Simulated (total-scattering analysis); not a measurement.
# Bhatia–Thornton structure factors of liquid Ni₅₀Al₅₀

Liquid Ni₅₀Al₅₀ at 2200 K, in a periodic box of 450 atoms; classical molecular dynamics, 2NN MEAM potential (Wang, Kwon, Kim and Lee, npj Comput. Mater. 9, 60 (2023)). The density is 4.72 g/cm³. All curves are averages over 8.4 ps. How it was made: 450 atoms placed at random at 4.54 g/cm³, melted at 2330 K for 8 ps, cooled at 200 K/ps. Whether it lies above its melting point isn't tested.

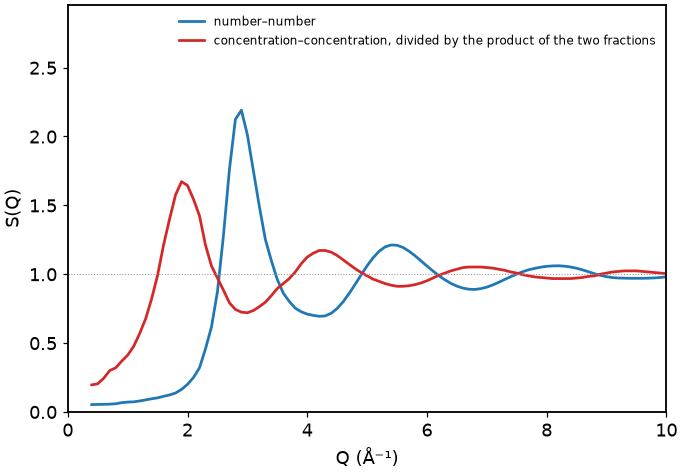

The number–number function only asks where atoms sit, not which kind they are. It is highest at 2.88 Å⁻¹. The concentration function asks how Al and Ni are spread over those places. Its peak of 1.7 at 1.93 Å⁻¹ means that they alternate, in waves of 2π/1.93 = 3.3 Å (like atoms, both kinds taken together, are mostly 2.6 Å apart). In a random mix it would be 1 at every Q. Counted within 3.6 Å, 54 % of the neighbours of Al are Ni, which makes up 50 % of all atoms, and 57 % of those of Ni are Al (50 % of all atoms): unlike neighbours are preferred.

Measured cost: 80 s on 1 thread of Intel Xeon Platinum 8375C at 2.90GHz (Ice Lake), shared host (LAMMPS, dynamics of 12090 steps in all, AlNi, 450 atoms).
